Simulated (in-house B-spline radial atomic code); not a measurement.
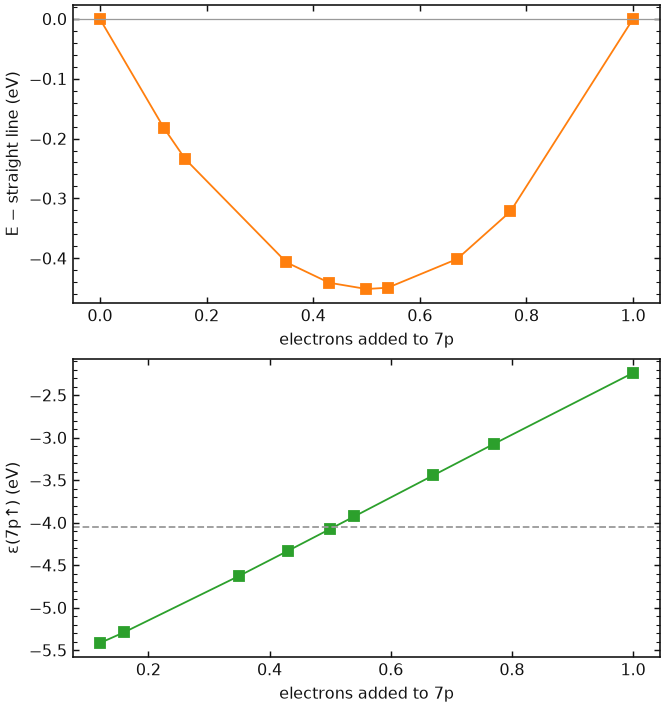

All numbers are computed, not measured: scalar-relativistic (spin-free one-electron X2C) r2SCAN, spin-polarised, spherical fractional occupations, Fermi nucleus, basis-set limit (an in-house B-spline radial code). The occupation of the 7p shell is varied from Lr⁺ ([Rn] 5f14 7s2) to Lr ([Rn] 5f14 7s2 7p1 (high spin)), with spherical fractional occupations. The plot shows the total energy less the straight line between the end points, and the eigenvalue of 7p↑ (the dashed line is minus the energy to take the whole electron out).

> What does the shape say about the method?

The curve is convex (below the straight line), with the largest deviation among the points computed, −0.45 eV, at 0.5. The end points differ by 4.05 eV, the energy to take the electron out. The eigenvalue, which is the slope of the energy (Janak's theorem), moves from −5.42 eV at 0.12 to −2.24 eV at 1; for a straight line it would stay constant, and a parabola would sag by an eighth of this change, scaled to a whole electron, 0.45 eV. Convexity is the mark of the delocalisation error, which puts fractional charges too low; for p, d and f shells the spherical spreading of the fraction adds to it.

Time and hardware: 10 timed runs behind this took 0.41 to 0.55 s of wall time each (median 0.44 s), on one thread (processor not recorded).
